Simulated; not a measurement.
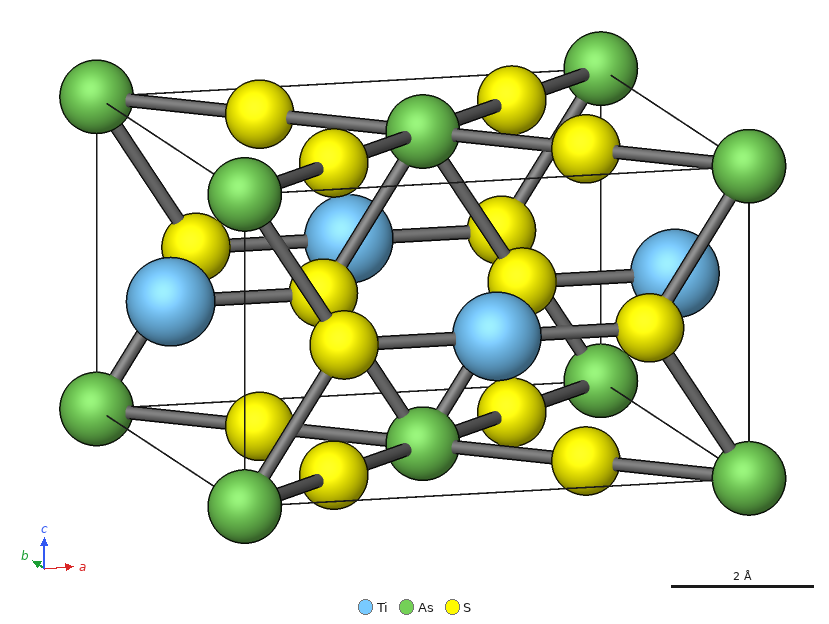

Ball-and-stick drawing of the structure, looking slightly off an axis. The box is the conventional unit cell; atoms on or close to its faces, edges and corners are drawn wherever they repeat. Cell: a = 7.43 Å, b = 7.49 Å, c = 4.50 Å, α = 90.00°, β = 90.00°, γ = 90.00°.

Origin of the cell: a structure type filled with these elements by a generator (whether the compound takes this form wasn't checked). Earlier steps of the study may have refined or changed the cell and positions. It went into a calculation with the program.

Question: Notes on the structure:

Answer: Chemical formula TiAsS₄. Space group: Cmmm (No. 65). Lattice: base-centred orthorhombic. With Z = 2, the cell contains 2 Ti, 2 As, 8 S. Coordination numbers (contacts within bonding distance): Ti 2, As 8 and S 2 to 3 (mean 2.5).

The calculation used DFT PBE, scalar-relativistic, plane waves, PAW, with a 420 eV plane-wave basis, k-points about 0.17 Å⁻¹ apart, Gaussian smearing of 0.1 eV, no spin polarisation.

Question: What is the band gap, if any?

Answer: A metal: bands cross the Fermi level.

Question: What charge does Bader's analysis assign to each element?

Answer: Ti +1.58 e; As +0.77 e; S -0.62 to -0.55 e.

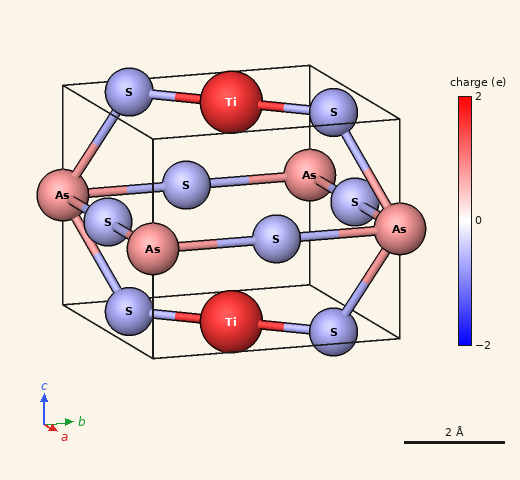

The atoms coloured by those charges. The run's cell of 6 atoms is drawn, so axes and origin can differ from the first picture.

Question: Has the structure come to rest?

Answer: Yes. All forces vanish to within 0.01 eV/Å. The pressure is 0.0 GPa, close to zero.

Timing: the PBE single point behind this (6 atoms in its input) took 2.2 min (wall time) on one thread of Arm Neoverse V2, with a peak memory of 0.82 GiB. The command was `dft run input.yaml --threads 1 --pin off --max-ram 2560MiB --backend cpu --events-out ev --progress --plain --runs-dir out`. The host was shared, and the program was a development build.
